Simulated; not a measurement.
## InSe (layers cut from the bulk crystal): the gap up the ladder of methods

Wanted: a ladder of band gaps for InSe (layers cut from the bulk crystal), cheapest first.

Main program and level: unnamed code; density functionals, hybrids and G0W0, plane waves, PAW.

### 1. The starting structure

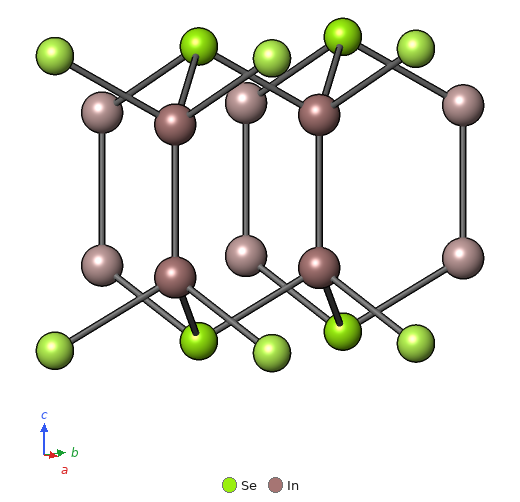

The starting structure, seen from the side, with the c axis up (selenium green, indium brown). 1×2×1 cells are drawn. Some periodic images of atoms are drawn too.

The cell holds 4 atoms: 2 Se and 2 In. Cell: a = 4.028 Å, b = 4.028 Å, c = 34.000 Å, α = 90.0°, β = 90.0°, γ = 120.0°. It derives from InSe. Vacuum lies along c.

The structure was relaxed with PBE-D3(BJ). At the settings of the band run the largest force is still 0.07 eV/Å. The runs that relaxed it are not among those shown. The default PAW set here is soft_2. Its files were made with PBE. The Coulomb interaction is cut off across the vacuum.

### 2. PBE on the 6×6×1 mesh

Levels along a band path, at the cheap level, show where the edges lie and whether the meshes to come will hold them.

This step: DFT, PBE, plane waves, PAW.

input.yaml reads:

```yaml
crystal:
  lattice:
    - [4.0283608186, 0.0, 0.0]
    - [-2.0141804093, 3.4886628045, 0.0]
    - [0.0, 0.0, 34.0]
  atoms:
    - { symbol: Se, position: [0.3333333333, 0.6666666667, 0.4208345916] }
    - { symbol: In, position: [0.6666666667, 0.3333333333, 0.4589064024] }
    - { symbol: In, position: [0.6666666667, 0.3333333333, 0.5410935976] }
    - { symbol: Se, position: [0.3333333333, 0.6666666667, 0.5791654084] }
  periodic: [true, true, false]
kpoints:
  mp_grid: { grid: [6, 6, 1] }
  band_path:
    path:
      - [0, 0, 0]
      - [0.5, 0, 0]
      - [0.3333333333333, 0.3333333333333, 0]
      - [0, 0, 0]
    npoints: 10
hamiltonian:
  xc: pbe
scf:
  occupations: { method: fermi_dirac, width: 0.02 }
  n_extra_bands: 5
output:
  eigenvalues: true
  forces: true
  stress: true
  write_density: true
  write_potential: true
  elf: true
  volumetric_format: npy
```

The run is started by

```console
dft run input.yaml --threads 3 --pin off --max-ram 92160MiB --backend cuda --events-out ev --progress --plain --runs-dir out --devices 1 --max-vram 13GiB  # rebuilt from the run's record
```

Numbers of over 12 decimals in the logs are rounded to 6 here.

What it wrote:

```text
scf.n_extra_bands = 5 over 29 filled bands (N_el = 58.0): the run solves 34 bands
GPUs: using 1 of 1 available (devices: 1).
Engine: dft, x86_64-unknown-linux-gnu
Pseudopotentials: kind: paw
Pseudopotential: Se, paw, valence charge 16, recommended cutoff 420 eV (normal), Se.paw
Pseudopotential: In, paw, valence charge 13, recommended cutoff 420 eV (normal), In.paw
Functional definition: PBE
  parameter kappa = 0.804
  parameter beta = 0.066725
  exchange = pbe_x(kappa = kappa, mu = beta*pi^2/3)
  correlation = pbe_c(beta = beta)
device memory: the entry about to start is reckoned to put 6.1 GiB on a device that reports 55.6 GiB free (of which the cap on the GPU budget leaves the run 13.0 GiB)
GPU FFT provider: cuFFT
GPU libraries: cuBLAS 13.8.2, cuFFT 12.4.0, cuSOLVER 12.3.4
Crystal: 4 atoms, lattice volume = 477.822 Å³
Basis set: ecut = 420 eV, 9353 PW (Γ), exchange–correlation on 54×54×480 points (8 copies of the dense FFT grid, shifted against one another)
Bands: 34, of which v1, the nominal top of the filled ones, is band 29 counted from 1 (28 counted from 0)
Symmetry: 12 space group operations
Space group: P-6m2 (ITA 187), of the structure as read, at distance tolerance 7.8e-5 Å
k-points: 7 of 36 (time reversal used)
Non-local potential: Se, projectors of the file, l = 0: 2, l = 1: 2, l = 2: 3, l = 3: 1
Non-local potential: In, projectors of the file, l = 0: 2, l = 1: 2, l = 2: 2, l = 3: 2
PAW form: soft (Blöchl's): semilocal exchange-correlation on the pseudo side does not see the compensation charge
PAW one-centre angular grid: Se, 590 points (default); XC on 64 Gauss nodes
PAW one-centre angular grid: In, 590 points (default); XC on 64 Gauss nodes
Initial density: superposition of atomic densities (neutral atoms: chi_scale 0, normalization atom), corrected by the library's trained network
Initial wavefunctions: pseudopotential atomic-orbital guess
GPU buffer pool allocated for 174960 grid points (all kernels)
GPU transforms: local potential and band sums: pruned to the plane-wave sphere, on 27×27×225
Functional: x = pbe(κ = 0.804, μ = 0.219515), c = pbe(β = 0.066725)
SCF iter   1: F=—  HF=-22135.921143 eV  |F-HF|=—  |Δ(HF+E_count)|=         —  Δρ=1.05e-3  dr2=1.25e-2  ethr=1.77e-3  ⟨swp⟩=14.6  Hψ=1423  notcnv=0
preconditioner: auto → Resta (q_TF=auto, 1.920 Å⁻¹)  ε∞=1.6  [insulator: Δε(μ)=1.626 eV  Ē_g=13.422 eV  σ=0.020 eV  W_gap=1.00  n_scr=62 (ndim 8)  ℏωp=10.5 eV  f_vac=0.738  D(μ)=0.00/eV (n_scr^D=0)  ε∞_Penn≈1.6  vacuum switching on, ρ_ref=1.3e-2 e/Å³]
SCF iter   2: F=—  HF=-22135.921118 eV  |F-HF|=—  |Δ(HF+E_count)|=   2.47e-5  Δρ=5.07e-4  dr2=6.50e-3  ethr=2.15e-5  ⟨swp⟩=4.0  Hψ=544  notcnv=0  defer=7
SCF iter   3: F=—  HF=-22135.920167 eV  |F-HF|=—  |Δ(HF+E_count)|=   9.51e-4  Δρ=2.61e-4  dr2=3.60e-4  ethr=1.12e-5  ⟨swp⟩=2.4  Hψ=299  notcnv=0  defer=7
SCF iter   4: F=—  HF=-22135.920430 eV  |F-HF|=—  |Δ(HF+E_count)|=   2.64e-4  Δρ=9.71e-5  dr2=4.83e-5  ethr=6.20e-7  ⟨swp⟩=3.3  Hψ=473  notcnv=0  defer=7
SCF iter   5: F=—  HF=-22135.920528 eV  |F-HF|=—  |Δ(HF+E_count)|=   9.73e-5  Δρ=3.02e-5  dr2=3.82e-6  ethr=8.33e-8  ⟨swp⟩=2.7  Hψ=427  notcnv=0  defer=7
SCF iter   6: F=—  HF=-22135.920535 eV  |F-HF|=—  |Δ(HF+E_count)|=   7.50e-6  Δρ=6.19e-6  dr2=1.88e-7  ethr=6.59e-9  ⟨swp⟩=2.9  Hψ=401  notcnv=0  defer=7
SCF iter   7: F=-22135.920536 eV  HF=-22135.920535 eV  |F-HF|=1.86e-8  |Δ(HF+E_count)|=   3.74e-7  Δρ=9.77e-7  dr2=4.64e-9  ethr=1.72e-10  ⟨swp⟩=20.6  Hψ=2310  notcnv=0
SCF 1 converged in 7 iterations: F = -22135.920536 eV  dr2 = 4.64e-9
  Residual-converged pass: ⟨swp⟩=1.1  Hψ=267  notcnv=0  max |occ|·‖R‖ = 6.8e-9 eV (tolerance 1.0e-8 eV)  dr2=4.64e-9  dr2_onsite=2.50e-9  max |Δocc| = 7.2e-27
[...]
device memory: the entry about to start is reckoned to put 4.1 GiB on a device that reports 55.6 GiB free (of which the cap on the GPU budget leaves the run 13.0 GiB)
NSCF: frozen V_eff on 31 k-points
SCF converged after 7 iterations
Free energy (F): -22135.920536 eV
Harris-Foulkes:  -22135.920535 eV  (|F-HF|=1.86e-8)
Internal energy: -22135.920536 eV  (E = F + TS)
E sigma→0 (E₀):  -22135.920536 eV
Fermi energy:    -5.159350 eV
--- Per-component energies (eV) ---
  E_band       = -1634.391519
  E_kinetic    = 721.829164
  E_local      = -135854.803737  (includes V_loc(G=0)·N_el)
  E_nonlocal   = -457.053412
  E_hartree    = 67259.412292
  E_xc         = -638.185290
  E_vxc        = -393.745710  (∫ρ·V_xc dr)
  E_paw        = -12132.839107  (= ΣΔE_a)
  E_vpaw       = -169.439480  (= ΣTr[D̂ρ^β])
  E_aug_tail   = -0.001149  (compensation charges beyond the density's cutoff)
  E_ewald      = 58965.720703
  E_smearing   = -0.000000  (= −TS)
  E_closure    = -0.000000  (closes the sum)
  Σ components = -22135.920536   (vs F -22135.920536, Δ=0.00e0)
--- Forces (eV/Å), atoms counted from 1 ---
  atom   1  Se     0.00000000     0.00000000    -0.07320952
  atom   2  In     0.00000000    -0.00000000    -0.06061753
  atom   3  In     0.00000000    -0.00000000     0.06061753
  atom   4  Se     0.00000000     0.00000000     0.07320952
  max |Σ_I F_I| component: 2.78e-17 eV/Å
--- 2D stress c σ (N/m, compression-positive) ---
        1.101518       0.000000       0.000000
        0.000000       1.101518       0.000000
        0.000000       0.000000       0.000000
  P = ½ c Tr σ = 1.1015 N/m
--- Band table (eV; the first three rows and the last of 7) ---
  k-point 0: bands = [... 25 lower, -6.4381, -6.3644, -6.3644, -6.0582, -4.3650, -3.1481, -0.9145, -0.9145, ... 1 higher]
  k-point 1: bands = [... 25 lower, -7.3829, -6.7431, -6.6353, -5.9897, -3.4506, -2.4826, -1.5786 (-1.5786°), -0.7129, ... 1 higher]
  k-point 2: bands = [... 25 lower, -7.6798, -7.2543, -7.0964, -6.3291, -3.4726, -3.3492, -1.4468, -1.1607, ... 1 higher]
  k-point 6: bands = [... 25 lower, -8.7162, -7.7044, -7.2466, -7.0577, -3.4140, -2.8801, -1.9427, -0.9337, ... 1 higher]
  ° read free of the cell's end (the report's vacuum.weakly_bound_levels)
```

It took 12 s on 1 × NVIDIA H100 80GB HBM3 (shared by 6 runs) with 3 threads of AMD EPYC 7R13 (Zen 3), shared host; peak memory 1.1 GiB.

Numbers from this step:

```yaml
filled_bands: 29
gap: 1.622 eV
valence_top_at: k = (0.100, 0.100, 0.000)
conduction_bottom_at: Γ
least_direct_gap: 1.693 eV
cell_height: 34 Å
thickness_between_outer_atoms: 5.383 Å
ionisation_potential_top_face: 5.987 eV
electron_affinity_top_face: 4.365 eV
```

The gap is indirect, with the least direct gap 0.07 eV higher.

### 3. PBE+SOC on the 6×6×1 mesh

The many-body steps leave out spin-orbit coupling, so its effect is taken from a two-component run, with twice the bands.

This step: DFT, PBE with spin-orbit coupling, plane waves, PAW.

input.yaml: that of step 2 with these lines changed.

```diff
@@ -23,4 +23,7 @@
 scf:
-  occupations: { method: fermi_dirac, width: 0.02 }
-  n_extra_bands: 5
+  occupations: { method: fixed }
+  n_extra_bands: 10
+magnetization:
+  noncollinear: true
+  spin_orbit: true
 output:
@@ -29,5 +32 @@
   stress: true
-  write_density: true
-  write_potential: true
-  elf: true
-  volumetric_format: npy
```

What it wrote:

```text
[...]
GPUs: using 1 of 1 available (devices: 1).
[...]
non-collinear run that drives no moment, with spin-orbit: no starting moment large enough to seed its density (crystal.atoms[].spin), no starting occupations that ask for one, no magnetisation constraint and no magnetic field, so the semilocal B_xc is pinned to zero
[...]
GPU FFT provider: cuFFT
GPU libraries: cuBLAS 13.8.2, cuFFT 12.4.0, cuSOLVER 12.3.4
Crystal: 4 atoms, lattice volume = 477.822 Å³
Basis set: ecut = 420 eV, 9353 PW (Γ), exchange–correlation on 54×54×480 points (8 copies of the dense FFT grid, shifted against one another)
Bands: 68, of which v1, the nominal top of the filled ones, is band 58 counted from 1 (57 counted from 0)
Symmetry: 12 space group operations + 12 with time reversal
[...]
k-points: 7 of 36 (time reversal used)
[...]
atom   1  Se     0.00000000     0.00000000    -0.06981667
  atom   2  In     0.00000000    -0.00000000    -0.05500733
  atom   3  In     0.00000000    -0.00000000     0.05500733
  atom   4  Se     0.00000000     0.00000000     0.06981667
  max |Σ_I F_I| component: 1.62e-17 eV/Å
--- 2D stress c σ (N/m, compression-positive) ---
        1.077867       0.000000       0.000000
        0.000000       1.077867       0.000000
        0.000000       0.000000       0.000000
  P = ½ c Tr σ = 1.0779 N/m
--- Band table (eV; the first three rows and the last of 7) ---
  k-point 0: bands = [... 54 lower, -6.2195, -6.2195, -5.9907, -5.9907, -4.3566, -4.3566, -3.1553, -3.1553, ... 6 higher]
  k-point 1: bands = [... 54 lower, -6.6424, -6.6424, -5.9631, -5.9631, -3.4425, -3.4425, -2.4929, -2.4929, ... 6 higher]
  k-point 2: bands = [... 54 lower, -7.1093, -7.1093, -6.3110, -6.3110, -3.4750, -3.4750, -3.3385, -3.3385, ... 6 higher]
  k-point 6: bands = [... 54 lower, -7.2767, -7.2203, -7.1003, -7.0068, -3.4193, -3.3955, -2.9460, -2.8090, ... 6 higher]
  ° read free of the cell's end (the report's vacuum.weakly_bound_levels)
[key lines of the parts left out:]
SCF converged after 9 iterations
Magnetization: |M| = 0.0000 μB,  M = (+0.0000, +0.0000, +0.0000) μB
Free energy (F): -22140.094293 eV
Fermi energy:    -5.963052 eV
```

It took 11 s on 1 × NVIDIA H100 80GB HBM3 (shared by 6 runs) with 3 threads; peak memory 1.8 GiB.

This step gave:

```
filled bands                    : 58
gap                             : 1.599 eV
valence top at                  : k = (0.067, 0.067, 0.000)
conduction bottom at            : Γ
least direct gap                : 1.634 eV
cell height                     : 34 Å
thickness between outer atoms   : 5.383 Å
ionisation potential (top face) : 5.955 eV
electron affinity (top face)    : 4.357 eV
```

The gap stands −0.02 eV against PBE.

### 4. r2SCAN on the 6×6×1 mesh

The meta-GGA depends on the orbitals through the kinetic-energy density, which usually opens the gap somewhat.

This step: DFT, r2SCAN, plane waves, PAW.

input.yaml, the sections that differ from step 3:

```yaml
kpoints:
  mp_grid: { grid: [6, 6, 1] }
  band_path:
    path:
      - [0.0, 0.0, 0.0]
      - [0.5, 0.0, 0.0]
      - [0.3333333333, 0.3333333333, 0.0]
      - [0.1, 0.1, 0.0]
    npoints: 1
hamiltonian:
  xc: r2scan
scf:
  occupations: { method: fixed }
  n_extra_bands: 5
# crystal, output: as in step 3
# magnetization: removed
```

What it wrote:

```text
[...]
GPUs: using 1 of 1 available (devices: 1).
[...]
GPU FFT provider: cuFFT
GPU libraries: cuBLAS 13.8.2, cuFFT 12.4.0, cuSOLVER 12.3.4
Crystal: 4 atoms, lattice volume = 477.822 Å³
Basis set: ecut = 500 eV, 12225 PW (Γ), exchange–correlation on 120×120×1000 points (64 copies of the dense FFT grid, shifted against one another)
[...]
k-point 1: bands = [... 25 lower, -7.7343, -7.0965, -6.9857, -6.2946, -3.3622, -2.3820, -1.4364 (-1.4364°), -0.6603, ... 1 higher]
  k-point 2: bands = [... 25 lower, -8.0399, -7.6209, -7.4586, -6.6526, -3.4726, -3.2737, -1.3127, -1.0298, ... 1 higher]
  k-point 6: bands = [... 25 lower, -9.1036, -8.0702, -7.6104, -7.4093, -3.4935, -2.8078, -1.9121, -0.8201, ... 1 higher]
  ° read free of the cell's end (the report's vacuum.weakly_bound_levels)
[key lines of the parts left out:]
SCF converged after 7 iterations
Free energy (F): -22182.552014 eV
Fermi energy:    -6.294572 eV
P = ½ c Tr σ = -0.2969 N/m
```

The job ended after 7.4 s (1 × NVIDIA H100 80GB HBM3 (shared by 6 runs) with 3 threads; peak memory 1.6 GiB; 9.1 s of CPU time).

Numbers from this step:

* gap: 2.048 eV
* valence top at: k = (0.100, 0.100, 0.000)
* conduction bottom at: Γ
* least direct gap: 2.104 eV
* ionisation potential (top face): 6.292 eV
* electron affinity (top face): 4.244 eV

The gap stands +0.43 eV against PBE.

### 5. HSE06 on the 6×6×1 mesh

HSE06 mixes in a quarter of exact exchange at short range. Exchange couples all pairs of k points, which makes a full band path dear, so levels are read on the mesh and at chosen points.

This step: DFT, HSE06, plane waves, PAW.

input.yaml: that of step 4 with these lines changed.

```diff
@@ -21,3 +21,3 @@
 hamiltonian:
-  xc: r2scan
+  xc: hse06
 scf:
@@ -25,5 +25,4 @@
   n_extra_bands: 5
+  convergence: { dr2_threshold: 1.0e-10 }
 output:
   eigenvalues: true
-  forces: true
-  stress: true
```

What it wrote:

```text
[...]
GPUs: using 1 of 1 available (devices: 1).
[...]
davidson cushion auto → on  (no smearing: the cushion is to keep the highest requested band from converging to the state above it; pin scf.eigensolver.cushion to override)
[...]
GPU FFT provider: cuFFT
GPU libraries: cuBLAS 13.8.2, cuFFT 12.4.0, cuSOLVER 12.3.4
Crystal: 4 atoms, lattice volume = 477.822 Å³
Basis set: ecut = 420 eV, 9353 PW (Γ)
[...]
k-point 0: bands = [... 25 lower, -7.0673, -6.9875, -6.9875, -6.5938, -4.1337, -2.8785, -0.5698, -0.5698, ... 1 higher]
  k-point 1: bands = [... 25 lower, -8.0866, -7.3974, -7.2831, -6.5397, -3.1769, -2.2309, -1.2620, -0.3800, ... 1 higher]
  k-point 2: bands = [... 25 lower, -8.4327, -7.9553, -7.7897, -6.9042, -3.3516, -3.0569, -1.1841, -0.8718, ... 1 higher]
  k-point 6: bands = [... 25 lower, -9.5528, -8.4729, -7.9827, -7.6705, -3.3615, -2.5389, -1.7398, -0.6388, ... 1 higher]
  the weakly bound empty levels are not read free of the cell's end (exact_exchange)
[key lines of the parts left out:]
Free energy (F): -22146.944187 eV
Fermi energy:    -6.539710 eV
```

It took 45 s on 1 × NVIDIA H100 80GB HBM3 (shared by 6 runs) with 3 threads; peak memory 1.8 GiB.

Numbers from this step:

```
gap                             : 2.404 eV
valence top at                  : k = (0.100, 0.100, 0.000)
conduction bottom at            : Γ
least direct gap                : 2.460 eV
ionisation potential (top face) : 6.537 eV
electron affinity (top face)    : 4.134 eV
```

The gap stands +0.78 eV against PBE.

### 6. PBE0 on the 6×6×1 mesh

PBE0 keeps its quarter of exact exchange at all distances, which suits crystals with ε∞ near 4 best.

This step: DFT, PBE0, plane waves, PAW.

input.yaml: that of step 5 with these lines changed.

```diff
@@ -21,3 +21,3 @@
 hamiltonian:
-  xc: hse06
+  xc: pbe0
 scf:
@@ -25,3 +25,2 @@
   n_extra_bands: 5
-  convergence: { dr2_threshold: 1.0e-10 }
 output:
```

What it wrote:

```text
[...]
GPUs: using 1 of 1 available (devices: 1).
[...]
GPU FFT provider: cuFFT
GPU libraries: cuBLAS 13.8.2, cuFFT 12.4.0, cuSOLVER 12.3.4
Crystal: 4 atoms, lattice volume = 477.822 Å³
Basis set: ecut = 420 eV, 9353 PW (Γ)
Bands: 34, of which v1, the nominal top of the filled ones, is band 29 counted from 1 (28 counted from 0)
Symmetry: 12 space group operations
[...]
k-points: 7 of 36 (time reversal used)
[...]
k-point 0: bands = [... 25 lower, -7.4181, -7.3339, -7.3339, -6.9506, -3.8345, -2.5586, -0.2069, -0.2069, ... 1 higher]
  k-point 1: bands = [... 25 lower, -8.4608, -7.7541, -7.6356, -6.8920, -2.8491, -1.8953, -0.9102, -0.0536, ... 1 higher]
  k-point 2: bands = [... 25 lower, -8.8177, -8.3219, -8.1517, -7.2586, -3.0291, -2.7166, -0.8337, -0.5169, ... 1 higher]
  k-point 6: bands = [... 25 lower, -9.9543, -8.8631, -8.3552, -8.0329, -3.0393, -2.1833, -1.3893, -0.2775, ... 1 higher]
  the weakly bound empty levels are not read free of the cell's end (exact_exchange)
[key lines of the parts left out:]
Free energy (F): -22145.405345 eV
Fermi energy:    -6.892028 eV
```

It took 31 s on 1 × NVIDIA H100 80GB HBM3 (shared by 6 runs) with 3 threads; peak memory 1.8 GiB.

This step gave:

- gap: 3.055 eV
- valence top at: k = (0.100, 0.100, 0.000)
- conduction bottom at: Γ
- least direct gap: 3.116 eV
- ionisation potential (top face): 6.890 eV
- electron affinity (top face): 3.834 eV

The gap stands +1.43 eV against PBE.

[end of part 1 of 2]

[Paths, hosts, dates, memory and timing lines, banners, echoed tables and standing remarks are left out of the program output.]

[Logs are printed without paths, hosts, clocks, repeated set-up lines and the standing remarks that a program may print on its own settings, such as how far it seeks lower states.]

[Runs of the session that timed out or met a known fault of the program may be left out.]

[Cells called generated may have been cut or substituted from an entry of the Crystallography Open Database or the Materials Project.]

[Hosts, paths, dates, database ids (printed as entryN), source tags and the programs' standing remarks are cut or masked in the printed files.]
